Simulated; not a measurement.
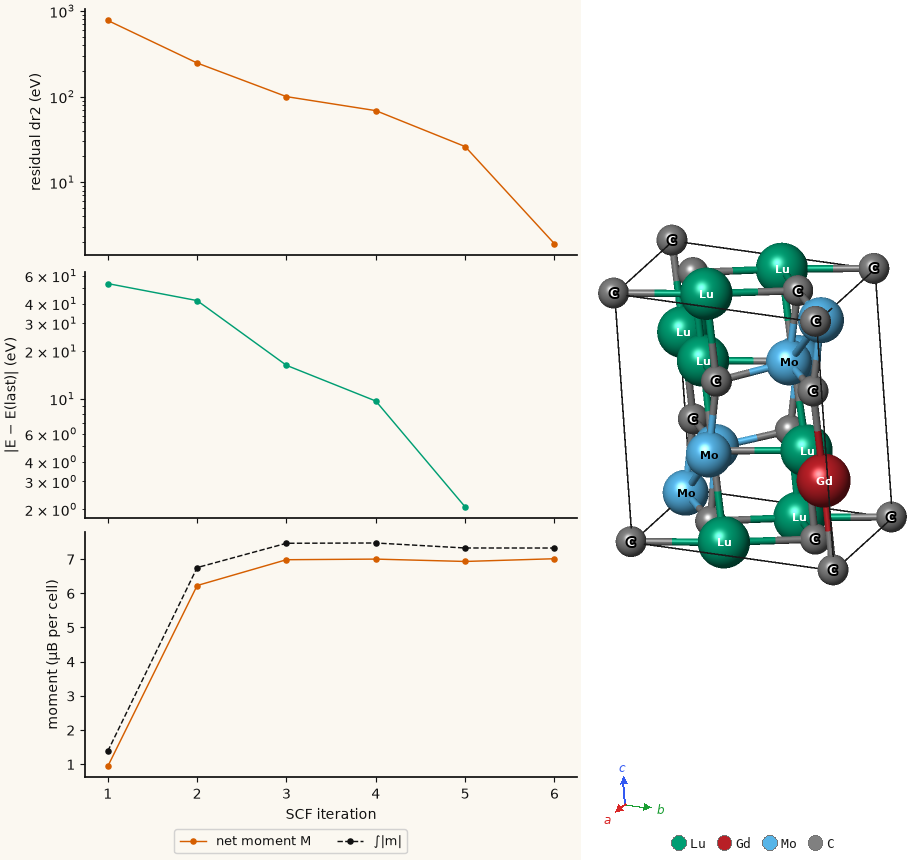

Beside the plot: the structure.

Figure. SCF iterations of a calculation: density residual dr2, distance of the Harris–Foulkes energy from its last value, magnetic moments. The run: GdLu5Mo6C9 (21 atoms in the cell), by DFT PBE, scalar-relativistic, plane waves, PAW; cutoff 420 eV, 4×4×4 k-mesh, Gaussian smearing of 0.05 eV, collinear spins. dr2 is the charge part; the magnetisation has a residual of its own.

It was still iterating, at step 6, when the time limit ended it. The residual is still falling at the last step (down to 1.9). The residual starts near 800 and ends near 1.9 eV. The net moment goes from 0.9 to 7.0 μB per cell, though in an unconverged run this needn't be final.

The PBE cell relaxation behind this (21 atoms in its input) was stopped at its time limit after 47 s of wall time on 8 threads of Arm Neoverse V2, with a peak memory of 3.6 GiB. The host was shared with other jobs. The program was a development build.
